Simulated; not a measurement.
# AlP, GaP and InP side by side

AlP, GaP and InP in one structure type (F4̄3m), each calculated with the PBE functional. They differ in one element alone, Al, Ga and In, which stand in one column of the periodic table. Each panel has its zero at its own valence-band top.

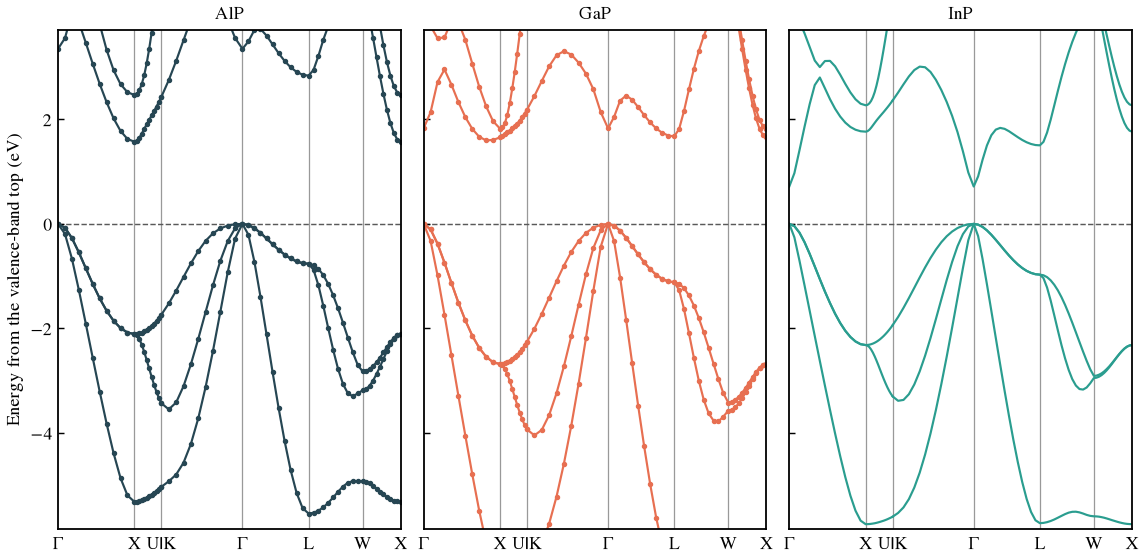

```
compound  a (Å)  gap on the path (eV)      kind  valence top                               conduction bottom
     AlP   5.45                  1.57  indirect            Γ                                               X
     GaP   5.45                  1.60  indirect            Γ  between X and Γ (about 18 % of the way from X)
     InP   5.86                  0.71    direct            Γ                                               Γ
```

The gap doesn't follow the column: AlP has 1.57 eV, GaP has 1.60 eV and InP has 0.71 eV. AlP is indirect, GaP is indirect and InP is direct. Spin–orbit coupling is left out, which matters most for the heaviest of them.

Wall times of the underlying runs (SCF, bands and DOS, PBE, 2 atoms, k-mesh 8×8×8, cutoff 420 eV), on shared hosts:

| formula | dense mesh | hardware | wall time |
| --- | --- | --- | --- |
| AlP | 12×12×12 | 4 threads of Arm Neoverse V2 | 2 s |
| GaP | 12×12×12 | 4 threads of Arm Neoverse V2 | 2.7 s |
| InP | 14×14×14 | 2 threads of Arm Neoverse V2 | 5.5 s |
